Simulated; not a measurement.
# Atoms in SrAlF₅

SrAlF₅ (space group P2₁/c, No. 14), a = 8.936 Å, b = 7.444 Å, c = 13.401 Å and β = 127.4°. Cell and atoms were relaxed with PBEsol.

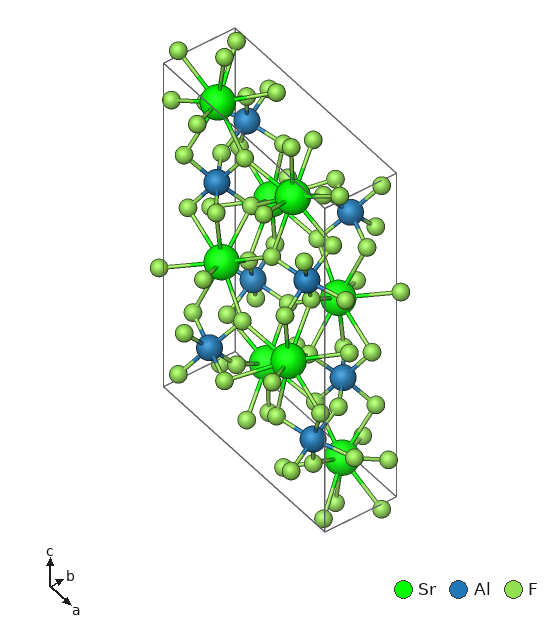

Thin lines mark the conventional cell. Atoms beyond the cell are drawn where they complete the neighbours of those inside.

Around each Sr lie nine F, 2.48–2.72 Å away. Each Al has six F neighbours, 1.78–1.89 Å away, at the corners of a distorted octahedron. The AlF₆ octahedra share corners with one another. The bonds link all atoms into one three-dimensional net.

With 8 formula units in a cell of 708.1 Å³ the density is 3.93 g/cm³. Whether SrAlF₅ takes this structure at room conditions isn't tested here.

The run (cell relaxation, PBEsol, SrAlF5, 56 atoms, k-mesh 4×4×3, cutoff 420 eV) took 7.5 min on 4 threads of Intel Xeon Platinum 8259CL at 2.50GHz (Skylake/Cascade Lake), shared host.
